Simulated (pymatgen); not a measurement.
# Powder pattern of CoPS₃

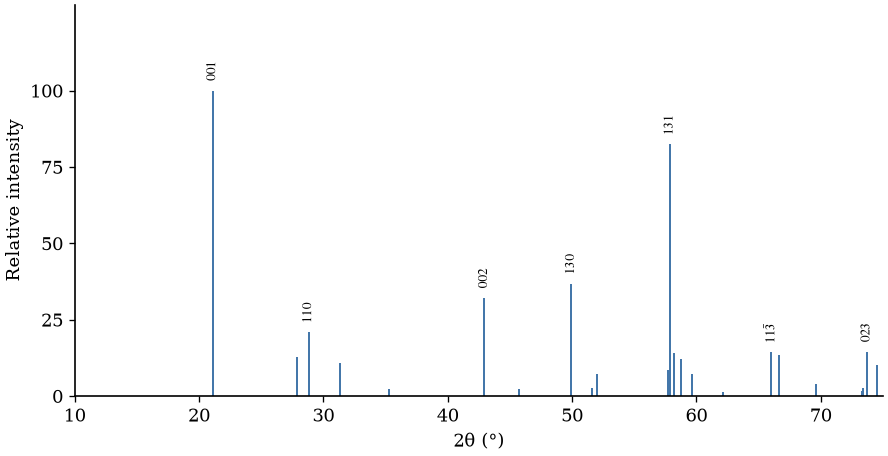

CoPS₃ (space group C2/m, No. 12), a = 5.770 Å, b = 9.993 Å, c = 6.860 Å and β = 106.3° (computed by DFT). The neutron powder pattern was calculated from the crystal structure from 10° to 75° for neutrons of 2.41 Å (kinematic theory, the nuclei alone scatter, B factors of 1.2 to 1.8 Å²). Lines under 1 % of the strongest are left out.

The highest line, (001), stands at 2θ = 21.10° (d = 6.583 Å). The next strongest, (131) at 57.88°, reaches 82 % of it. h + k is even for every line, because the cell is C-centred.

Run time: 3.1 s on 1 thread of Arm Neoverse N1, shared host (pymatgen, neutron powder pattern, CoPS3).
